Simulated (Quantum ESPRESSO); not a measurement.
# NbC (Niobocarbide): functionals and potentials for phonons

Wanted: the same phonon run on NbC (Niobocarbide) at several levels.

Calculated with Quantum ESPRESSO 7.5; DFT LDA, scalar-relativistic, plane waves, PseudoDojo norm-conserving pseudopotentials.

### 1. Set-up

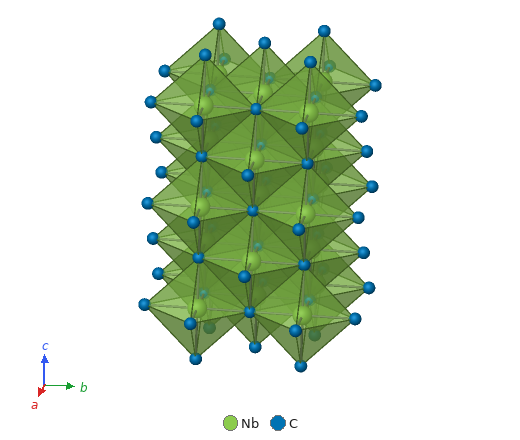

The cell as given, slightly off an axis (niobium green, carbon blue). 1×1×2 cells are drawn. This picture shows the conventional cell, with its axes. Some periodic images of atoms are drawn too.

Coordinates:

```cif
data_structure
_symmetry_space_group_name_H-M 'Fm-3m'
_symmetry_Int_Tables_number 225
_cell_length_a 4.4691
_cell_length_b 4.4691
_cell_length_c 4.4691
_cell_angle_alpha 90.000
_cell_angle_beta 90.000
_cell_angle_gamma 90.000
_cell_volume 89.26
loop_
_atom_site_label
_atom_site_type_symbol
_atom_site_symmetry_multiplicity
_atom_site_Wyckoff_symbol
_atom_site_fract_x
_atom_site_fract_y
_atom_site_fract_z
_atom_site_occupancy
Nb1 Nb 4 a 0.00000 0.00000 0.00000 1
C1 C 4 b 0.50000 0.00000 0.00000 1
```

### 2. A first look

A cheap run with smearing and empty bands tells whether the crystal has a gap, which decides between fixed occupations and smearing later on.

The input, probe.in:

```
 &control
    calculation='scf',
    prefix='x',
    outdir='./tmp',
    pseudo_dir='./pseudo',
    tprnfor=.true.,
    tstress=.true.,
    verbosity='high',
 /
 &system
    ibrav=0,
    nat=2,
    ntyp=2,
    ecutwfc=82.0,
    occupations='smearing',
    smearing='gaussian',
    degauss=0.01,
 /
 &electrons
    conv_thr=1.0d-07,
    mixing_beta=0.7,
    electron_maxstep=100,
 /
ATOMIC_SPECIES
 Nb     92.9064  Nb.upf
 C      12.0110  C.upf
CELL_PARAMETERS angstrom
     0.000000000    2.234550000    2.234550000
     2.234550000    0.000000000    2.234550000
     2.234550000    2.234550000    0.000000000
ATOMIC_POSITIONS crystal
 Nb     0.000000000   0.000000000   0.000000000
 C      0.500000000   0.500000000   0.500000000
K_POINTS automatic
 8 8 8 0 0 0
```

Run with:

```bash
$ OMP_NUM_THREADS=1 mpirun -n 4 pw.x -nk 4 -in probe.in > probe.out
```

Log:

```text
[banners, grids, parts of the stress and lines that vanish by symmetry left out]
Program PWSCF v.7.5
     Message from routine setup:
     using ibrav=0 with symmetry is DISCOURAGED, use correct ibrav instead
[...]
kinetic-energy cutoff     =      82.0000  Ry
     charge density cutoff     =     328.0000  Ry
     scf convergence threshold =      1.0E-07
[...]
Exchange-correlation= SLA  PW   NOGX NOGC
                           (   1   4   0   0   0   0   0)
[...]
48 Sym. Ops., with inversion, found
[...]
(     0          1          0      )
                  (     0          0          1      )
[...]
( -0.0000000  1.0000000  0.0000000 )
                  ( -0.0000000  0.0000000  1.0000000 )
[...]
(     1          0         -1      )
                  (     0          0         -1      )
[...]
(  0.0000000 -1.0000000 -0.0000000 )
[...]
(    -1          1          0      )
                  (     0          1         -1      )
[...]
( -1.0000000  0.0000000 -0.0000000 )
                  ( -0.0000000  1.0000000 -0.0000000 )
[...]
number of k points=    29  Gaussian smearing, width (Ry)=  0.0100
[...]
End of self-consistent calculation
[...]
the Fermi energy is    18.8059 ev
!    total energy              =    -136.84853316 Ry
[...]
convergence has been achieved in  12 iterations
[...]
atom    1 type  1   force =     0.00000000   -0.00000000    0.00000000
     atom    2 type  2   force =     0.00000000    0.00000000   -0.00000000
[...]
Total force =     0.000000     Total SCF correction =     0.000000
[...]
total   stress  (Ry/bohr**3)                   (kbar)     P=      -84.62
[...]
XML data file, charge density, pseudopotentials, collected wavefunctions

   JOB DONE.
```

Run time: 5.3 s. Hardware: 4 MPI ranks of Intel Xeon at 2.70GHz, shared host.

This step gave:

| Quantity | Value |
| --- | --- |
| volume per atom | 11.16 Å³ |
| pressure | -8.462 GPa |
| gap on the k-mesh | 0 eV |

No gap opens on this mesh, so smearing is kept; the start stands at -8.5 GPa.

### 3. Relaxation

The relaxation runs at a cutoff a fifth above that of the response, since stress converges more slowly with the basis than frequencies do. Forces and stress are brought to rest with tight thresholds.

The input, relax.in:

```
 &control
    calculation='vc-relax',
    prefix='x',
    outdir='./tmp',
    pseudo_dir='./pseudo',
    tprnfor=.true.,
    tstress=.true.,
    forc_conv_thr=2.0d-05,
    etot_conv_thr=1.0d-07,
    nstep=40,
 /
 &system
    ibrav=0,
    nat=2,
    ntyp=2,
    ecutwfc=98,
    occupations='smearing',
    smearing='mv',
    degauss=0.02,
 /
 &electrons
    conv_thr=1.0d-11,
    mixing_beta=0.7,
    electron_maxstep=100,
 /
 &ions
 /
 &cell
    press_conv_thr=0.2,
 /
ATOMIC_SPECIES
 Nb     92.9064  Nb.upf
 C      12.0110  C.upf
CELL_PARAMETERS angstrom
     0.000000000    2.234550000    2.234550000
     2.234550000    0.000000000    2.234550000
     2.234550000    2.234550000    0.000000000
ATOMIC_POSITIONS crystal
 Nb     0.000000000   0.000000000   0.000000000
 C      0.500000000   0.500000000   0.500000000
K_POINTS automatic
 14 14 14 0 0 0
```

Run with:

```bash
$ OMP_NUM_THREADS=1 mpirun -n 4 pw.x -nk 4 -in relax.in > relax.out
```

Log:

```text
[banners, grids, parts of the stress and lines that vanish by symmetry left out]
[banner, memory and clock lines left out]
Program PWSCF v.7.5

[...]
kinetic-energy cutoff     =      98.0000  Ry
     charge density cutoff     =     392.0000  Ry
     scf convergence threshold =      1.0E-11
[...]
energy convergence thresh.=      1.0E-07
     force convergence thresh. =      2.0E-05
     press convergence thresh. =      2.0E-01
     Exchange-correlation= SLA  PW   NOGX NOGC
                           (   1   4   0   0   0   0   0)
[...]
48 Sym. Ops., with inversion, found
[...]
number of k points=   104  Marzari-Vanderbilt smearing, width (Ry)=  0.0200
[...]
End of self-consistent calculation
[...]
the Fermi energy is    18.7238 ev
!    total energy              =    -136.84897416 Ry
[...]
convergence has been achieved in  19 iterations
[...]
atom    1 type  1   force =    -0.00000000    0.00000000   -0.00000000
     atom    2 type  2   force =     0.00000000    0.00000000   -0.00000000
     Total force =     0.000000     Total SCF correction =     0.000000
[...]
total   stress  (Ry/bohr**3)                   (kbar)     P=      -84.47
[...]
number of bfgs steps    =   0
[...]
CELL_PARAMETERS (angstrom)
[...]
ATOMIC_POSITIONS (crystal)
Nb               0.0000000000       -0.0000000000        0.0000000000
C                0.5000000000        0.5000000000        0.5000000000
[...]
New effective cutoffs (rho, wfc):  403.38  100.87
[...]
End of self-consistent calculation
[...]
the Fermi energy is    19.6614 ev
!    total energy              =    -136.84968865 Ry
[...]
convergence has been achieved in   7 iterations
[...]
atom    1 type  1   force =    -0.00000000    0.00000000   -0.00000000
     atom    2 type  2   force =     0.00000000   -0.00000000    0.00000000
     Total force =     0.000000     Total SCF correction =     0.000000
[...]
total   stress  (Ry/bohr**3)                   (kbar)     P=       56.92
[...]
number of bfgs steps    =   1
[...]
CELL_PARAMETERS (angstrom)
[...]
ATOMIC_POSITIONS (crystal)
Nb               0.0000000000       -0.0000000000        0.0000000000
C                0.5000000000        0.5000000000        0.5000000000
[...]
New effective cutoffs (rho, wfc):  398.77   99.72
[...]
End of self-consistent calculation
[...]
the Fermi energy is    19.2851 ev
!    total energy              =    -136.85014608 Ry
[...]
convergence has been achieved in   9 iterations
[...]
atom    1 type  1   force =    -0.00000000   -0.00000000    0.00000000
     atom    2 type  2   force =     0.00000000    0.00000000   -0.00000000
     Total force =     0.000000     Total SCF correction =     0.000000
[...]
total   stress  (Ry/bohr**3)                   (kbar)     P=       -2.38
[...]
number of bfgs steps    =   2
[...]
CELL_PARAMETERS (angstrom)
[...]
ATOMIC_POSITIONS (crystal)
[...]
New effective cutoffs (rho, wfc):  398.96   99.76
[...]
End of self-consistent calculation
[...]
the Fermi energy is    19.3002 ev
!    total energy              =    -136.85014693 Ry
[...]
convergence has been achieved in   6 iterations
[...]
atom    1 type  1   force =     0.00000000    0.00000000   -0.00000000
     atom    2 type  2   force =     0.00000000   -0.00000000   -0.00000000
     Total force =     0.000000     Total SCF correction =     0.000000
[...]
total   stress  (Ry/bohr**3)                   (kbar)     P=       -0.06
[...]
number of bfgs steps    =   3
[...]
small trust_radius: resetting bfgs history
[...]
CELL_PARAMETERS (angstrom)
[...]
ATOMIC_POSITIONS (crystal)
[...]
New effective cutoffs (rho, wfc):  398.96   99.76
[...]
End of self-consistent calculation
[...]
the Fermi energy is    19.3009 ev
!    total energy              =    -136.85014693 Ry
[...]
convergence has been achieved in   4 iterations
[...]
atom    1 type  1   force =     0.00000000   -0.00000000    0.00000000
     atom    2 type  2   force =    -0.00000000    0.00000000   -0.00000000
     Total force =     0.000000     Total SCF correction =     0.000000
[...]
total   stress  (Ry/bohr**3)                   (kbar)     P=        0.04
[...]
bfgs converged in   5 scf cycles and   4 bfgs steps
[...]
End of BFGS Geometry Optimization
     Final enthalpy           =    -136.8501469260 Ry
     File ./tmp/x.bfgs deleted, as requested
[...]
CELL_PARAMETERS (angstrom)
[...]
ATOMIC_POSITIONS (crystal)
Nb               0.0000000000       -0.0000000000       -0.0000000000
C                0.5000000000        0.5000000000        0.5000000000
[...]
Final scf calculation at the relaxed structure.
[...]
kinetic-energy cutoff     =      98.0000  Ry
     charge density cutoff     =     392.0000  Ry
     scf convergence threshold =      1.0E-13
[...]
press convergence thresh. =      2.0E-01
     Exchange-correlation= SLA  PW   NOGX NOGC
                           (   1   4   0   0   0   0   0)
[...]
48 Sym. Ops., with inversion, found
[...]
number of k points=   104  Marzari-Vanderbilt smearing, width (Ry)=  0.0200
[...]
End of self-consistent calculation
[...]
the Fermi energy is    19.3009 ev
!    total energy              =    -136.85014276 Ry
[...]
convergence has been achieved in  22 iterations
[...]
atom    1 type  1   force =    -0.00000000   -0.00000000    0.00000000
     atom    2 type  2   force =     0.00000000    0.00000000    0.00000000
     Total force =     0.000000     Total SCF correction =     0.000000
[...]
total   stress  (Ry/bohr**3)                   (kbar)     P=        0.06
[...]
XML data file, charge density, pseudopotentials, collected wavefunctions
```

The job ended after 2 min (4 MPI ranks).

The steps of the relaxation:

| step | energy less that of the first step (eV) | largest force (eV/Å) | pressure (GPa) | volume (Å³) |
| --- | --- | --- | --- | --- |
| 1 | 0.0000 | 0.0000 | -8.45 | 22.32 |
| 2 | -0.0097 | 0.0000 | 5.69 | 21.37 |
| 3 | -0.0159 | 0.0000 | -0.24 | 21.74 |
| 4 | -0.0160 | 0.0000 | -0.01 | 21.72 |
| 5 | -0.0160 | 0.0000 | 0.00 | 21.72 |
| 6 | -0.0159 | 0.0000 | 0.01 | 21.72 |

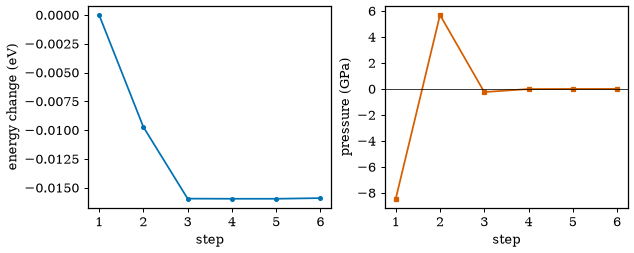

Energy and pressure along the relaxation.

| conventional cell, symmetrised | before | after | change |
| --- | --- | --- | --- |
| a (Å) | 4.469 | 4.429 | -0.9 % |
| b (Å) | 4.469 | 4.429 | -0.9 % |
| c (Å) | 4.469 | 4.429 | -0.9 % |
| volume (Å³/atom) | 11.16 | 10.86 | -2.7 % |

Final coordinates:

```cif
data_structure
_symmetry_space_group_name_H-M 'P 1'
_symmetry_Int_Tables_number 1
_cell_length_a 3.1320
_cell_length_b 3.1320
_cell_length_c 3.1320
_cell_angle_alpha 60.000
_cell_angle_beta 60.000
_cell_angle_gamma 60.000
_cell_volume 21.72
loop_
_atom_site_label
_atom_site_type_symbol
_atom_site_fract_x
_atom_site_fract_y
_atom_site_fract_z
_atom_site_occupancy
Nb1 Nb 0.00000 0.00000 0.00000 1
C2 C 0.50000 0.50000 0.50000 1
```

The last row of the table of steps is pw.x's closing run on a basis chosen anew for the final cell, so its energy can jump.

This step gave:

| Property | Result |
| --- | --- |
| volume per atom | 10.86 Å³ |
| pressure | 0.006000 GPa |

The volume changes by -2.7 % from the cell with which this run began.

### 4. Self-consistent run for the response

The response is built on this ground state, so it is converged far tighter than an energy would need. Smearing stays on, as the first look found no gap above 0.3 eV.

The input, scf.in:

```
 &control
    calculation='scf',
    prefix='x',
    outdir='./tmp',
    pseudo_dir='./pseudo',
    tprnfor=.true.,
    tstress=.true.,
 /
 &system
    ibrav=0,
    nat=2,
    ntyp=2,
    ecutwfc=82.0,
    occupations='smearing',
    smearing='mv',
    degauss=0.02,
 /
 &electrons
    conv_thr=1.0d-12,
    mixing_beta=0.7,
    electron_maxstep=100,
 /
ATOMIC_SPECIES
 Nb     92.9064  Nb.upf
 C      12.0110  C.upf
CELL_PARAMETERS angstrom
     0.000000000    2.214625765    2.214625765
     2.214625765    0.000000000    2.214625765
     2.214625765    2.214625765    0.000000000
ATOMIC_POSITIONS crystal
 Nb     0.000000000   0.000000000   0.000000000
 C      0.500000000   0.500000000   0.500000000
K_POINTS automatic
 14 14 14 0 0 0
```

Run with:

```bash
$ OMP_NUM_THREADS=1 mpirun -n 4 pw.x -nk 4 -in scf.in > scf.out
```

Log:

```text
[banners, grids, parts of the stress and lines that vanish by symmetry left out]
[banner, memory and clock lines left out]
Program PWSCF v.7.5

[...]
kinetic-energy cutoff     =      82.0000  Ry
     charge density cutoff     =     328.0000  Ry
     scf convergence threshold =      1.0E-12
[...]
Exchange-correlation= SLA  PW   NOGX NOGC
                           (   1   4   0   0   0   0   0)
[...]
48 Sym. Ops., with inversion, found
[...]
number of k points=   104  Marzari-Vanderbilt smearing, width (Ry)=  0.0200
[...]
End of self-consistent calculation
[...]
the Fermi energy is    19.3009 ev
!    total energy              =    -136.85007201 Ry
[...]
convergence has been achieved in  22 iterations
[...]
atom    1 type  1   force =    -0.00000000    0.00000000   -0.00000000
     atom    2 type  2   force =     0.00000000   -0.00000000    0.00000000
     Total force =     0.000000     Total SCF correction =     0.000000
[...]
total   stress  (Ry/bohr**3)                   (kbar)     P=       -0.91
[...]
XML data file, charge density, pseudopotentials, collected wavefunctions
```

Run time: 26 s. Hardware: 4 MPI ranks; 1.7 min of CPU time.

This step gave:

```
pressure : -0.09100 GPa
```

The cell stands at -0.091 GPa, close enough for phonons.

### 5. Zone-centre response

At q = 0 one unit cell holds all displacements; symmetry groups them into irreducible representations that are solved one by one. With smeared occupations no response to a homogeneous field can be asked.

The input, ph.in:

```
phonons
 &inputph
    prefix='x',
    outdir='./tmp',
    fildyn='g.dyn',
    tr2_ph=1.0d-18,
    alpha_mix(1)=0.4,
    nmix_ph=8,
 /
0.000000000000 0.000000000000 0.000000000000
```

Run with:

```bash
$ OMP_NUM_THREADS=1 mpirun -n 4 ph.x -nk 4 -in ph.in > ph.out
```

Log:

```text
[banners, grids, parts of the stress and lines that vanish by symmetry left out]
[banner, memory and clock lines left out]
Program PHONON v.7.5

     ./tmp/x.save/

     IMPORTANT: XC functional enforced from input :
     Exchange-correlation= PW
                           (   1   4   0   0   0   0   0)
     Any further DFT definition will be discarded
     Please, verify this is what you really want

     G-vector sticks info

     Reading collected, re-writing distributed wavefunctions in ./tmp/

     Number and degeneracy of irreps per q-point
       N         xq(1)         xq(2)         xq(3)   N irreps
       1   0.000000000   0.000000000   0.000000000       2
        3   3

     Calculation of q =    0.0000000   0.0000000   0.0000000

Possibly too few bands at point    1   0.00000   0.00000   0.00000

     phonons

     bravais-lattice index     =            0
     lattice parameter (alat)  =       5.9185  a.u.
     unit-cell volume          =     146.5979 (a.u.)^3
     number of atoms/cell      =            2
     number of atomic types    =            2
     kinetic-energy cut-off    =      82.0000  Ry
     charge density cut-off    =     328.0000  Ry
     convergence threshold     =      1.0E-18
     beta                      =       0.4000
     number of iterations used =            8
     Exchange-correlation= PW
                           (   1   4   0   0   0   0   0)

     celldm(1)=    5.91853  celldm(2)=    0.00000  celldm(3)=    0.00000
     celldm(4)=    0.00000  celldm(5)=    0.00000  celldm(6)=    0.00000

     crystal axes: (cart. coord. in units of alat)
               a(1) = (  0.0000  0.7071  0.7071 )
               a(2) = (  0.7071  0.0000  0.7071 )
               a(3) = (  0.7071  0.7071  0.0000 )

     reciprocal axes: (cart. coord. in units 2 pi/alat)
               b(1) = ( -0.7071  0.7071  0.7071 )
               b(2) = (  0.7071 -0.7071  0.7071 )
               b(3) = (  0.7071  0.7071 -0.7071 )

     Atoms inside the unit cell:

     Cartesian axes

     site n.  atom      mass           positions (alat units)
        1  Nb     92.9064   tau(    1) = (    0.00000    0.00000    0.00000  )
        2  C      12.0110   tau(    2) = (    0.70711    0.70711    0.70711  )

     Computing dynamical matrix for
                    q = (   0.0000000   0.0000000   0.0000000 )

     49 Sym.Ops. (with q -> -q+G )

     G cutoff =  291.0332  (  14649 G-vectors)     FFT grid: ( 36, 36, 36)

     number of k points=   104  Marzari-Vanderbilt smearing, width (Ry)=  0.0200

     PseudoPot. # 1 for Nb read from file:
     ./pseudo/Nb.upf
     Pseudo is Norm-conserving + core correction, Zval = 13.0
     Using radial grid of 1640 points,  6 beta functions with:
                l(1) =   0
                l(2) =   0
                l(3) =   1
                l(4) =   1
                l(5) =   2
                l(6) =   2

     PseudoPot. # 2 for C  read from file:
     ./pseudo/C.upf
     Pseudo is Norm-conserving + core correction, Zval =  4.0
     Using radial grid of 1234 points,  4 beta functions with:
                l(1) =   0
                l(2) =   0
                l(3) =   1
                l(4) =   1

     Mode symmetry, O_h (m-3m)  point group:

     Atomic displacements:
     There are    2 irreducible representations

     Representation     1      3 modes -  To be done

     Representation     2      3 modes -  To be done

     Alpha used in Ewald sum =   2.8000

     Representation #   1 modes #   1   2   3

     Self-consistent Calculation
      iter #   1   av.it.:   6.4
      thresh= 1.000E-02 alpha_mix =  0.400 |ddv_scf|^2 =  2.250E-07
      iter #   2   av.it.:  11.6
      thresh= 4.744E-05 alpha_mix =  0.400 |ddv_scf|^2 =  2.497E-08
      iter #   3   av.it.:  11.9
      thresh= 1.580E-05 alpha_mix =  0.400 |ddv_scf|^2 =  4.343E-10
      iter #   4   av.it.:  12.2
      thresh= 2.084E-06 alpha_mix =  0.400 |ddv_scf|^2 =  2.285E-11
      iter #   5   av.it.:  12.2
      thresh= 4.781E-07 alpha_mix =  0.400 |ddv_scf|^2 =  1.789E-13
      iter #   6   av.it.:  12.0
      thresh= 4.229E-08 alpha_mix =  0.400 |ddv_scf|^2 =  3.101E-14
      iter #   7   av.it.:  12.4
      thresh= 1.761E-08 alpha_mix =  0.400 |ddv_scf|^2 =  4.870E-17
      iter #   8   av.it.:  12.4
      thresh= 6.979E-10 alpha_mix =  0.400 |ddv_scf|^2 =  3.295E-18
      iter #   9   av.it.:  12.5
      thresh= 1.815E-10 alpha_mix =  0.400 |ddv_scf|^2 =  4.227E-20

     End of self-consistent calculation

     Convergence has been achieved

     Representation #   2 modes #   4   5   6

     Self-consistent Calculation
      iter #   1   av.it.:   7.9
      thresh= 1.000E-02 alpha_mix =  0.400 |ddv_scf|^2 =  2.277E-06
      iter #   2   av.it.:  11.9
      thresh= 1.509E-04 alpha_mix =  0.400 |ddv_scf|^2 =  1.831E-07
      iter #   3   av.it.:  12.2
      thresh= 4.279E-05 alpha_mix =  0.400 |ddv_scf|^2 =  4.119E-09
      iter #   4   av.it.:  13.0
      thresh= 6.418E-06 alpha_mix =  0.400 |ddv_scf|^2 =  1.917E-11
      iter #   5   av.it.:  12.4
      thresh= 4.379E-07 alpha_mix =  0.400 |ddv_scf|^2 =  2.681E-12
      iter #   6   av.it.:  12.6
      thresh= 1.637E-07 alpha_mix =  0.400 |ddv_scf|^2 =  1.327E-13
      iter #   7   av.it.:  13.1
      thresh= 3.643E-08 alpha_mix =  0.400 |ddv_scf|^2 =  1.227E-16
      iter #   8   av.it.:  12.1
      thresh= 1.108E-09 alpha_mix =  0.400 |ddv_scf|^2 =  2.882E-17
      iter #   9   av.it.:  12.5
      thresh= 5.369E-10 alpha_mix =  0.400 |ddv_scf|^2 =  2.279E-19

     End of self-consistent calculation

     Convergence has been achieved

     Number of q in the star =    1
     List of q in the star:
          1   0.000000000   0.000000000   0.000000000

     Diagonalizing the dynamical matrix

     q = (    0.000000000   0.000000000   0.000000000 )

 **************************************************************************
     freq (    1) =       0.020437 [THz] =       0.681690 [cm-1]
     freq (    2) =       0.020437 [THz] =       0.681690 [cm-1]
     freq (    3) =       0.020437 [THz] =       0.681690 [cm-1]
     freq (    4) =      16.551801 [THz] =     552.108668 [cm-1]
     freq (    5) =      16.551801 [THz] =     552.108668 [cm-1]
     freq (    6) =      16.551801 [THz] =     552.108668 [cm-1]
 **************************************************************************

     Mode symmetry, O_h (m-3m)  point group:

     freq (   1-   3) =          0.7  [cm-1]   --> T_1u G_15  G_4- I
     freq (   4-   6) =        552.1  [cm-1]   --> T_1u G_15  G_4- I
```

It took 2.9 min on 4 MPI ranks.

Numbers from this step:

| Item | Value |
| --- | --- |
| largest acoustic frequency at the zone centre before the sum rule | 0.68 cm⁻¹ |
| highest optical zone-centre mode (no LO-TO term) | 552.1 cm⁻¹ |
| lowest optical zone-centre mode | 552.1 cm⁻¹ |

The acoustic modes at Γ come out as far as 0.7 cm⁻¹ from zero, where they should vanish, a small numerical error.

(Continued in part 2 of 3.)

[Host names and launcher messages were left out of these logs when they were recorded.]

[Logs are printed without paths, hosts, clocks, repeated set-up lines and the standing remarks that a program may print on its own settings, such as how far it seeks lower states.]

[Hosts, paths, dates, database ids (printed as entryN), source tags and the programs' standing remarks are cut or masked in the printed files.]
